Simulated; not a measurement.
# Diffusion barrier of N in GaP

How high is the barrier in GaP when N trades places with a neighbouring P vacancy? Supercell of 16 sites; relaxed ends, then a climbing-image band.

Program: an electronic-structure code. Level of theory: DFT PBE, scalar-relativistic, plane waves, PAW. These are calculated values, not measurements.

1 further run of the same task is left out (set aside as unsound or not needed).

## (1) Starting point

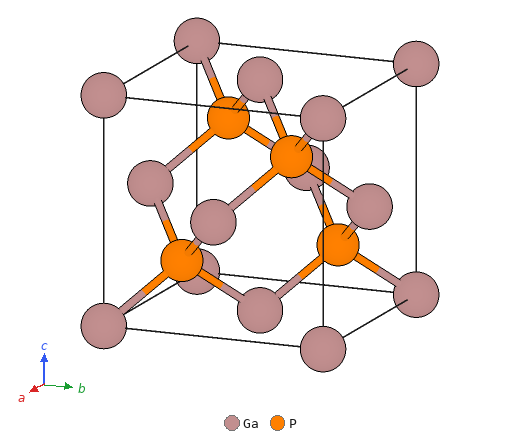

The starting structure, seen slightly off an axis (gallium pink, phosphorus orange). Atoms on the faces are drawn again on the opposite ones. The cell drawn here is the conventional one.

Coordinates:

```
CELL_PARAMETERS angstrom
0.00000 2.75256 2.75256
2.75256 0.00000 2.75256
2.75256 2.75256 0.00000
ATOMIC_POSITIONS crystal
Ga 0.00000 0.00000 0.00000
P 0.25000 0.25000 0.25000
```

It goes back to an entry of the Materials Project.

This cell was relaxed beforehand with the same method: volume 20.85 Å³/atom, gap on the mesh 1.58 eV.

## (2) The defect cell, relaxed

The supercell's rows are 2 -2 0; 2 0 -2; 2 0 0 in vectors of the relaxed cell. Atom 9 is the N that will move.

Contents of input.yaml:

```yaml
crystal:
  lattice:
    - [-5.5051169764, 5.5051169764, 0.0]
    - [-5.5051169764, 0.0, 5.5051169764]
    - [0.0, 5.5051169764, 5.5051169764]
  atoms:
    - { symbol: Ga, position: [1.0, 1.0, 0.5] }
    - { symbol: Ga, position: [0.5, 1.0, 0.5] }
    - { symbol: Ga, position: [1.0, 0.5, 0.5] }
    - { symbol: Ga, position: [1.0, 1.0, 0.0] }
    - { symbol: Ga, position: [0.5, 0.5, 0.5] }
    - { symbol: Ga, position: [0.5, 1.0, 0.0] }
    - { symbol: Ga, position: [1.0, 0.5, 0.0] }
    - { symbol: Ga, position: [0.5, 0.5, 0.0] }
    - { symbol: "N", position: [0.875, 0.875, 0.375], spin: 1.0 }
    - { symbol: P, position: [0.875, 0.375, 0.375] }
    - { symbol: P, position: [0.875, 0.875, 0.875] }
    - { symbol: P, position: [0.375, 0.375, 0.375] }
    - { symbol: P, position: [0.375, 0.875, 0.875] }
    - { symbol: P, position: [0.875, 0.375, 0.875] }
    - { symbol: P, position: [0.375, 0.375, 0.875] }
basis:
  ecutwfc: 420
  xc_grid: 2
kpoints:
  mp_grid: { grid: [2, 2, 2], shift: [0.0, 0.0, 0.0] }
hamiltonian:
  xc: pbe
scf:
  occupations: { method: gaussian, width: 0.02 }
output:
  forces: true
  stress: false
  eigenvalues: true
  populations: true
magnetization:
  spin_polarized: true
relax:
  adjacent_minimum: "off"
  f_tol: 0.02
  max_steps: 60
```

Started as:

```sh
$ dft run input.yaml --threads 4 --pin off --max-ram 10240MiB --backend cpu --events-out ev --progress --plain --runs-dir out
```

Standard output (excerpt; [...] marks lines left out):

```text
Warning: RAYON_NUM_THREADS=4 ignored (pool sized by the plan → 4); use --threads N
[...]
Pseudopotentials: kind: paw
Pseudopotential: Ga, paw, valence charge 13, recommended cutoff 420 eV (normal), Ga.paw
Pseudopotential: N, paw, valence charge 5, recommended cutoff 420 eV (normal), N.paw
Pseudopotential: P, paw, valence charge 5, recommended cutoff 420 eV (normal), P.paw
Functional definition: PBE
[...]
Crystal: 15 atoms, lattice volume = 333.680 Å³
Basis set: ecut = 420 eV, 6423 PW (Γ), exchange–correlation on 108×108×108 points (8 copies of the dense FFT grid, shifted against one another)
Bands: 85, of which v1, the nominal top of the filled ones, is band 70 counted from 1 (69 counted from 0)
Symmetry: 4 space group operations
[...]
relax step   1: F+E_penalty+E_count = -35183.01908058 eV  Δ(F+E_penalty+E_count) = +0.000e0 eV  max|allowed force component| = 1.379e0 eV/Å  Δτ_max = 0.0000 Å  (17 SCF iters, dr2 threshold 1.00e-5 eV, accepted)
[...]
relax step   2: F+E_penalty+E_count = -35183.99641220 eV  Δ(F+E_penalty+E_count) = -9.773e-1 eV  max|allowed force component| = 5.694e-1 eV/Å  Δτ_max = 0.1948 Å  (10 SCF iters, dr2 threshold 1.00e-4 eV, accepted)
[...]
spin=Collinear: Resta preconditioning applied to the charge; magnetization (m = ρ↑ − ρ↓) channel mixes plain (no charge-response kernel on spin).
[...]
SCF iter   6: F=—  HF=-35184.158231 eV  |F-HF|=—  |Δ(HF+E_count)|=   1.03e-5  Δρ=4.85e-5 (↑4.85e-5 ↓4.82e-5)  dr2=2.80e-5  dr2_m=1.43e-6  M=0.250 μB ∫|m|=0.274 μB  β_m=0.75  ethr=1.09e-7  ⟨swp⟩=2.0  Hψ=1459  notcnv=0  defer=82
[...]
```

## (3) The log goes on: N on a P site beside a P vacancy, charge +0, atoms relaxed

The log, continued:

```text
SCF iter   7: F=-35184.158264 eV  HF=-35184.158261 eV  |F-HF|=3.24e-6  |Δ(HF+E_count)|=   2.95e-5  Δρ=1.43e-5 (↑1.43e-5 ↓1.38e-5)  dr2=3.13e-6  dr2_m=1.96e-7  M=0.250 μB ∫|m|=0.273 μB  β_m=0.88  ethr=1.46e-8  ⟨swp⟩=13.6  Hψ=3984  notcnv=0
SCF iter   8: F=-35184.158265 eV  HF=-35184.158265 eV  |F-HF|=8.52e-8  |Δ(HF+E_count)|=   4.36e-6  Δρ=4.26e-6 (↑3.96e-6 ↓4.26e-6)  dr2=2.74e-7  dr2_m=1.37e-8  M=0.250 μB ∫|m|=0.273 μB  ethr=2.25e-9  ⟨swp⟩=3.8  Hψ=2751  notcnv=0
SCF 3 converged in 8 iterations: F = -35184.158265 eV  dr2 = 2.74e-7
relax step   3: F+E_penalty+E_count = -35184.15826510 eV  Δ(F+E_penalty+E_count) = -1.619e-1 eV  max|allowed force component| = 4.058e-1 eV/Å  Δτ_max = 0.1954 Å  (8 SCF iters, dr2 threshold 2.03e-5 eV, accepted)
[... from here on, the SCF cycles and remarks between the steps are left out ...]
relax step   4: F+E_penalty+E_count = -35184.21150391 eV  Δ(F+E_penalty+E_count) = -5.324e-2 eV  max|allowed force component| = 6.828e-2 eV/Å  Δτ_max = 0.0759 Å  (5 SCF iters, dr2 threshold 2.81e-5 eV, accepted)
relax step   5: F+E_penalty+E_count = -35184.21934543 eV  Δ(F+E_penalty+E_count) = -7.842e-3 eV  max|allowed force component| = 1.042e-1 eV/Å  Δτ_max = 0.0472 Å  (10 SCF iters, accepted)
relax step   6: F+E_penalty+E_count = -35184.22620485 eV  Δ(F+E_penalty+E_count) = -6.859e-3 eV  max|allowed force component| = 4.793e-2 eV/Å  Δτ_max = 0.0337 Å  (9 SCF iters, dr2 threshold 6.79e-7 eV, accepted)
relax step   7: F+E_penalty+E_count = -35184.22782701 eV  Δ(F+E_penalty+E_count) = -1.622e-3 eV  max|allowed force component| = 3.838e-2 eV/Å  Δτ_max = 0.0215 Å  (8 SCF iters, dr2 threshold 4.86e-7 eV, accepted)
relax step   8: F+E_penalty+E_count = -35184.22763670 eV  Δ(F+E_penalty+E_count) = +1.903e-4 eV  max|allowed force component| = 2.631e-2 eV/Å  Δτ_max = 0.0080 Å  (7 SCF iters, rejected (line search))
relax step   9: F+E_penalty+E_count = -35184.22782702 eV  Δ(F+E_penalty+E_count) = -7.167e-9 eV  max|allowed force component| = 3.838e-2 eV/Å  Δτ_max = 0.0000 Å  (8 SCF iters, accepted)
relax step  10: F+E_penalty+E_count = -35184.22763696 eV  Δ(F+E_penalty+E_count) = +1.901e-4 eV  max|allowed force component| = 2.630e-2 eV/Å  Δτ_max = 0.0080 Å  (6 SCF iters, dr2 threshold 9.45e-7 eV, rejected (line search))
SCF iter   1: F=—  HF=-35184.228025 eV  |F-HF|=—  |Δ(HF+E_count)|=         —  Δρ=2.00e-4 (↑2.00e-4 ↓1.81e-4)  dr2=1.87e-4  dr2_m=1.93e-5  M=0.250 μB ∫|m|=0.275 μB  β_m=0.30  ethr=1.27e-6  ⟨swp⟩=2.9  Hψ=1892  notcnv=0  defer=80
preconditioner: auto → Resta (q_TF=auto, 2.358 Å⁻¹)  ε∞=4.0  [insulator: Δε(μ)=0.082 eV  Ē_g=13.724 eV  σ=0.020 eV  W_gap=1.00  n_scr=64 (ndim 8)  ℏωp=24.0 eV  f_vac=0.018  D(μ)=0.15/eV (n_scr^D=0)  ε∞_Penn≈4.0]
spin=Collinear: Resta preconditioning applied to the charge; magnetization (m = ρ↑ − ρ↓) channel mixes plain (no charge-response kernel on spin).
SCF iter   2: F=—  HF=-35184.228008 eV  |F-HF|=—  |Δ(HF+E_count)|=   1.72e-5  Δρ=1.41e-4 (↑1.41e-4 ↓1.28e-4)  dr2=8.94e-5  dr2_m=1.09e-5  M=0.250 μB ∫|m|=0.275 μB  β_m=0.64  ethr=1.35e-7  ⟨swp⟩=1.9  Hψ=1088  notcnv=0  defer=80
SCF iter   3: F=—  HF=-35184.227975 eV  |F-HF|=—  |Δ(HF+E_count)|=   3.29e-5  Δρ=1.70e-5 (↑1.70e-5 ↓1.59e-5)  dr2=3.03e-6  dr2_m=2.64e-7  M=0.250 μB ∫|m|=0.275 μB  β_m=0.67  ethr=6.43e-8  ⟨swp⟩=2.0  Hψ=1465  notcnv=0  defer=80
SCF iter   4: F=—  HF=-35184.227975 eV  |F-HF|=—  |Δ(HF+E_count)|=   1.04e-7  Δρ=7.26e-6 (↑7.05e-6 ↓7.26e-6)  dr2=6.97e-7  dr2_m=1.42e-8  M=0.250 μB ∫|m|=0.275 μB  β_m=0.62  ethr=2.18e-9  ⟨swp⟩=2.0  Hψ=1465  notcnv=0  defer=80
SCF iter   5: F=—  HF=-35184.227975 eV  |F-HF|=—  |Δ(HF+E_count)|=   1.95e-7  Δρ=3.10e-6 (↑3.10e-6 ↓2.98e-6)  dr2=1.22e-7  dr2_m=1.35e-9  M=0.250 μB ∫|m|=0.275 μB  β_m=0.74  ethr=5.02e-10  ⟨swp⟩=2.0  Hψ=1465  notcnv=0  defer=80
iter 6 did not close the SCF: its close was put off for a magnetic moment that had not settled (scf_convergence_deferred on its scf_iter line)
SCF iter   6: F=-35184.227975 eV  HF=-35184.227975 eV  |F-HF|=6.88e-8  |Δ(HF+E_count)|=   5.02e-8  Δρ=2.41e-6 (↑2.34e-6 ↓2.41e-6)  dr2=9.49e-8  dr2_m=1.98e-10  M=0.250 μB ∫|m|=0.275 μB  β_m=0.62  ethr=7.19e-11  ⟨swp⟩=10.7  Hψ=3328  notcnv=0
iter 7 did not close the SCF: its close was put off for a magnetic moment that had not settled (scf_convergence_deferred on its scf_iter line)
SCF iter   7: F=-35184.227975 eV  HF=-35184.227975 eV  |F-HF|=3.45e-9  |Δ(HF+E_count)|=   7.65e-9  Δρ=5.03e-7 (↑5.02e-7 ↓5.03e-7)  dr2=3.66e-9  dr2_m=1.43e-10  M=0.250 μB ∫|m|=0.275 μB  β_m=0.81  ethr=6.83e-11  ⟨swp⟩=2.0  Hψ=2525  notcnv=0
SCF iter   8: F=-35184.227975 eV  HF=-35184.227975 eV  |F-HF|=2.55e-10  |Δ(HF+E_count)|=   4.11e-9  Δρ=1.23e-7 (↑1.23e-7 ↓1.18e-7)  dr2=2.33e-10  dr2_m=7.50e-12  M=0.250 μB ∫|m|=0.275 μB  ethr=2.64e-12  ⟨swp⟩=1.0  Hψ=1946  notcnv=0
SCF 11 converged in 8 iterations: F = -35184.227975 eV  dr2 = 2.33e-10
relax step  11: F+E_penalty+E_count = -35184.22797465 eV  Δ(F+E_penalty+E_count) = -1.476e-4 eV  max|allowed force component| = 8.741e-3 eV/Å  Δτ_max = 0.0039 Å  (8 SCF iters, accepted)
SCF converged after 8 iterations
Magnetization: 0.2500 μB (69.6250 up, 69.3750 down)
Absolute magnetization: 0.2753 μB (∫|ρ↑−ρ↓|, with the PAW one-centre terms)
Spin contamination: 0.0012 ħ² per cell (⟨S²⟩ above its minimum at these occupations)
Per-site moments (μB) at R_I (Å): [(0.0061937285753510445, 0.868576177352984), (0.006193728575351183, 0.8685761773529843), (-0.0006536199845209299, 0.8746122964256264), (-0.0006536199845209615, 0.8746122964256258), (0.005457932959448213, 0.9706761680089337), (0.0054579329594483155, 0.9706761680089351), (0.0006463089023317776, 0.9757905219648302), (0.000646308902331918, 0.975790521964831), (0.019987195233096687, 0.868576177352984), (0.005024679186310956, 0.9706761680089351), (0.005024679186310826, 0.9706761680089354), (0.005024679186310936, 0.9706761680089337), (0.0050246791863108, 0.9706761680089351), (-0.00038629200230672344, 0.9757905219648302), (0.006001263234524199, 0.9808482268172904)]
Free energy (F): -35184.227975 eV
Harris-Foulkes:  -35184.227975 eV  (|F-HF|=2.55e-10)
Internal energy: -35184.227944 eV  (E = F + TS)
E sigma→0 (E₀):  -35184.227960 eV
Entropy (-TS):   -0.000030 eV (-0.002 meV/atom)
Fermi energy:    6.262193 eV
--- Per-component energies (eV) ---
  E_band       = -647.434670
  E_kinetic    = 1456.672415
  E_local      = -18474.870964  (includes V_loc(G=0)·N_el)
  E_nonlocal   = 3646.878091
  E_hartree    = 8485.033809
  E_xc         = -971.856728
  E_vxc        = -891.197247  (∫ρ·V_xc dr)
  E_paw        = -19453.987921  (= ΣΔE_a)
  E_vpaw       = -3354.983692  (= ΣTr[D̂ρ^β])
  E_aug_tail   = -0.000815  (compensation charges beyond the density's cutoff)
  E_ewald      = -9872.095833
  E_smearing   = -0.000030  (= −TS)
  E_closure    = -0.000000  (closes the sum)
  Σ components = -35184.227975   (vs F -35184.227975, Δ=0.00e0)
--- Forces (eV/Å), atoms counted from 1 ---
  atom   1  Ga     0.00046102    -0.00046102     0.00189753
  atom   2  Ga    -0.00046102     0.00046102     0.00189753
  atom   3  Ga    -0.00003356    -0.00003356     0.00079153
  atom   4  Ga     0.00003356     0.00003356     0.00079153
  atom   5  Ga     0.00007917     0.00007917     0.00012588
  atom   6  Ga    -0.00007917    -0.00007917     0.00012588
  atom   7  Ga     0.00074758    -0.00074758     0.00052948
  atom   8  Ga    -0.00074758     0.00074758     0.00052948
  atom   9  N      0.00000000    -0.00000000    -0.00874101
  atom  10  P     -0.00049485     0.00042023     0.00012618
  atom  11  P     -0.00042023     0.00049485     0.00012618
  atom  12  P      0.00042023    -0.00049485     0.00012618
  atom  13  P      0.00049485    -0.00042023     0.00012618
  atom  14  P      0.00000000     0.00000000     0.00021858
  atom  15  P      0.00000000     0.00000000     0.00132460
  max |Σ_I F_I| component: 4.27e-6 eV/Å
--- Band table (eV; the first three rows and the last of 10) ---
  k-point 0 ↑: bands = ["-9.4867", "-8.8760", "-8.8638", "-8.8606", "-8.8314", "-8.8226", "-8.7931", "-8.7884", "-8.7750", "-8.7712", "-8.7712", "-8.7664", "-8.7597", "-8.7480", "-8.7413", "-8.7318", "-8.7112", "-8.7002", "-8.6937", "-8.6885", "-8.6768", "-8.6680", "-8.6634", "-8.6542", "-8.6540", "-8.6354", "-8.6314", "-8.6266", "-8.6219", "-8.6151", "-8.6071", "-8.5910", "-8.5868", "-8.5782", "-8.5745", "-8.5535", "-8.5524", "-8.5449", "-8.5399", "-8.5291", "-7.4999", "-5.8341", "-4.4099", "-4.3590", "-4.0411", "-3.8358", "-3.5686", "-0.9281", "-0.7772", "-0.6513", "-0.6399", "-0.1318", "-0.0585", "0.1565", "2.8751", "2.9946", "3.2623", "3.3297", "3.6342", "3.6378", "3.7353", "4.2446", "4.4057", "4.4295", "4.7088", "5.0990", "5.2985", "5.4333", "5.5050", "5.6782", "7.2108", "7.3176", "7.4614", "7.4866", "7.6301", "7.6437", "7.7437", "7.7840", "8.1521", "9.2497", "9.6170", "9.7688", "10.0532", "10.1179", "10.1323"]
  k-point 1 ↑: bands = ["-9.4835", "-8.8603", "-8.8582", "-8.8569", "-8.8399", "-8.8162", "-8.8031", "-8.7727", "-8.7715", "-8.7712", "-8.7694", "-8.7668", "-8.7571", "-8.7534", "-8.7436", "-8.7393", "-8.7015", "-8.6966", "-8.6957", "-8.6818", "-8.6809", "-8.6751", "-8.6600", "-8.6579", "-8.6489", "-8.6439", "-8.6332", "-8.6285", "-8.6268", "-8.6156", "-8.6133", "-8.5926", "-8.5881", "-8.5791", "-8.5750", "-8.5556", "-8.5553", "-8.5470", "-8.5424", "-8.5302", "-7.4492", "-5.6335", "-4.8880", "-4.1363", "-4.1212", "-4.0684", "-3.9767", "-0.6701", "-0.3140", "-0.2102", "-0.1472", "0.3358", "0.5376", "1.3434", "1.8252", "2.5563", "2.6198", "2.7315", "2.8300", "2.8911", "3.6261", "3.7383", "3.8633", "3.9519", "4.0210", "4.5589", "5.1334", "5.2603", "5.2656", "6.4975", "7.1842", "7.4002", "7.8011", "8.0686", "8.2410", "8.3426", "8.3721", "8.9153", "9.1413", "9.4797", "10.0136", "10.2739", "10.6582", "10.8544", "10.9691"]
  k-point 2 ↑: bands = ["-9.4831", "-8.8691", "-8.8535", "-8.8528", "-8.8295", "-8.8125", "-8.7926", "-8.7902", "-8.7723", "-8.7698", "-8.7697", "-8.7626", "-8.7579", "-8.7465", "-8.7402", "-8.7306", "-8.7107", "-8.7016", "-8.6914", "-8.6869", "-8.6770", "-8.6697", "-8.6670", "-8.6650", "-8.6495", "-8.6484", "-8.6401", "-8.6282", "-8.6247", "-8.6185", "-8.6083", "-8.5946", "-8.5872", "-8.5804", "-8.5771", "-8.5554", "-8.5535", "-8.5472", "-8.5420", "-8.5317", "-7.4378", "-5.3267", "-5.0366", "-4.5605", "-4.5111", "-4.1006", "-3.4883", "-0.4207", "-0.2498", "-0.1042", "0.2142", "0.7600", "0.8545", "1.4304", "1.8715", "2.3073", "2.3868", "2.3990", "2.5970", "2.6390", "2.6971", "2.9401", "3.7181", "4.3346", "4.4781", "4.4890", "4.6034", "5.0497", "5.9030", "6.3016", "6.9275", "7.8193", "8.0640", "8.2367", "8.3786", "8.8967", "8.9009", "9.1849", "9.5889", "9.8605", "10.6404", "10.6486", "10.6933", "10.8717", "11.1923"]
  k-point 4 ↓: bands = ["-9.4706", "-8.8573", "-8.8570", "-8.8548", "-8.8347", "-8.8104", "-8.7961", "-8.7775", "-8.7761", "-8.7734", "-8.7694", "-8.7653", "-8.7589", "-8.7519", "-8.7455", "-8.7341", "-8.6975", "-8.6972", "-8.6854", "-8.6819", "-8.6767", "-8.6749", "-8.6591", "-8.6563", "-8.6560", "-8.6420", "-8.6359", "-8.6214", "-8.6184", "-8.6135", "-8.6076", "-8.5875", "-8.5841", "-8.5834", "-8.5810", "-8.5540", "-8.5522", "-8.5436", "-8.5402", "-8.5302", "-7.4304", "-5.1690", "-5.1473", "-4.5660", "-4.4735", "-3.8559", "-3.8178", "-0.3690", "-0.3636", "-0.1945", "0.5006", "0.6266", "0.8452", "1.6362", "1.9237", "2.3394", "2.5035", "2.5441", "2.6259", "2.7358", "2.9366", "3.0747", "3.7063", "3.8014", "4.3646", "4.5422", "4.5526", "4.6597", "5.4612", "6.3702", "7.6358", "7.8473", "8.2064", "8.3645", "8.4701", "8.6173", "9.1348", "9.2875", "9.8142", "9.9608", "10.2642", "10.5996", "11.0322", "11.1660", "11.2819"]
--- Relaxed structure (11 steps of the walk, 9 accepted, 0 SCFs on fresh bases) ---
  F+E_penalty+E_count = -35184.22797465 eV   max|allowed force component| = 8.741e-3 eV/Å
  atoms:
    - { symbol: Ga, position: [0.9896934252355836, 0.9815434410861918, 0.48154344108619185] }
    - { symbol: Ga, position: [0.5472196925920323, 0.9815434410861918, 0.48154344108619185] }
    - { symbol: Ga, position: [0.9856661040092068, 0.5380963672177712, 0.4905714247638151] }
    - { symbol: Ga, position: [0.9856661040092068, 0.990571424763815, 0.03809636721777132] }
    - { symbol: Ga, position: [0.5064571159952278, 0.4777320217031209, 0.5093537463064229] }
    - { symbol: Ga, position: [0.506457115995228, 1.0093537463064228, -0.022267978296879043] }
    - { symbol: Ga, position: [0.9880782514271111, 0.5048690582203379, 0.004869058220338673] }
    - { symbol: Ga, position: [0.5021836321322117, 0.5048690582203383, 0.004869058220338229] }
    - { symbol: N, position: [0.8784625759747084, 0.8715374240252913, 0.37153742402529133] }
    - { symbol: P, position: [0.875978505516189, 0.3752075974599475, 0.3782291134541874] }
    - { symbol: P, position: [0.8759785055161894, 0.8782291134541874, 0.8752075974599473] }
    - { symbol: P, position: [0.3705847835696757, 0.3752075974599475, 0.3782291134541874] }
    - { symbol: P, position: [0.3705847835696757, 0.8782291134541873, 0.8752075974599474] }
    - { symbol: P, position: [0.8741618744745455, 0.37583812552545426, 0.8758381255254543] }
    - { symbol: P, position: [0.3678275299832061, 0.3821724700167937, 0.8821724700167937] }
--- Löwdin populations: 15 sites ---
  site symbol       q [e]    m [muB]
     0     Ga     12.8108     0.0565
     1     Ga     12.8108     0.0565
     2     Ga     12.7562    -0.0033
     3     Ga     12.7562    -0.0033
     4     Ga     12.9476     0.0390
     5     Ga     12.9476     0.0390
     6     Ga     12.9340     0.0008
     7     Ga     12.9340     0.0008
     8      N      5.6426     0.0226
     9      P      5.0128     0.0078
    10      P      5.0128     0.0078
    11      P      5.0128     0.0078
    12      P      5.0128     0.0078
    13      P      5.0392    -0.0007
    14      P      4.9980     0.0084
  spilling = 0.002677 (of n_electrons = 139.000000)
```

Run time: 45 s. Hardware: 4 threads of INTEL XEON PLATINUM 8581C at 2.10GHz (Emerald Rapids), shared host; peak memory 1.2 GiB.

Relaxation path:

```csv
step,energy from step 1 (eV/cell),largest force component (eV/Å)
1,0.0000,1.3792
2,-0.9773,0.5694
3,-1.1392,0.4058
4,-1.1924,0.0683
5,-1.2003,0.1042
6,-1.2071,0.0479
7,-1.2087,0.0384
8x,-1.2086,0.0263
9,-1.2087,0.0384
10x,-1.2086,0.0263
11,-1.2089,0.0087
```

Step 1 is the start. 2 steps were tried and not accepted (8, 10; marked x where the table lists them).

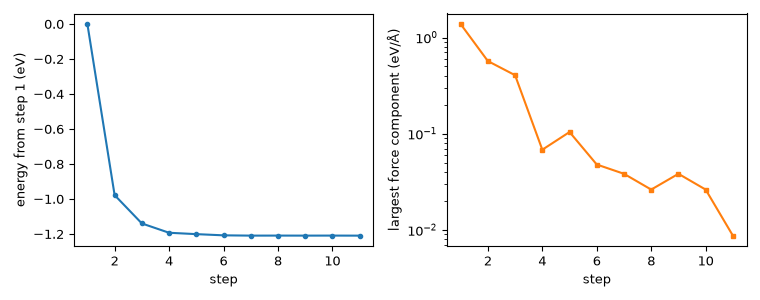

How energy and force went from step to step.

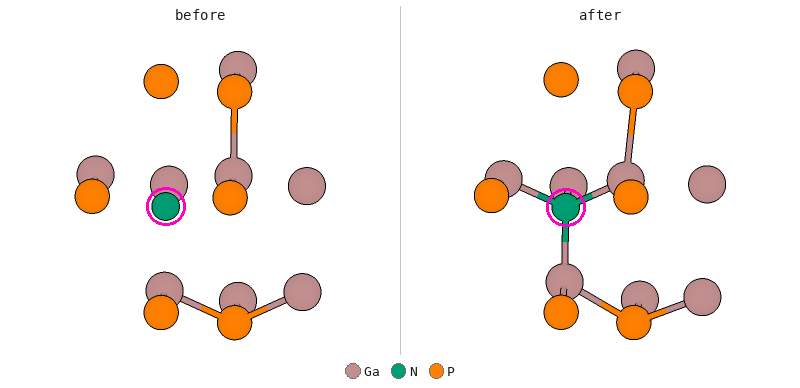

The structure before (left) and after (right), drawn at the same scale. Each atom of the cell is drawn once, at one copy chosen for all pictures, so bonds across the cell's faces may be missing.

The largest move, 0.30 Å, is shared by several atoms, Ga2 among them.

Total moment 0.25 μB. The largest moments inside atomic spheres (μB): no single atom.

(Continued in part 2 of 3.)
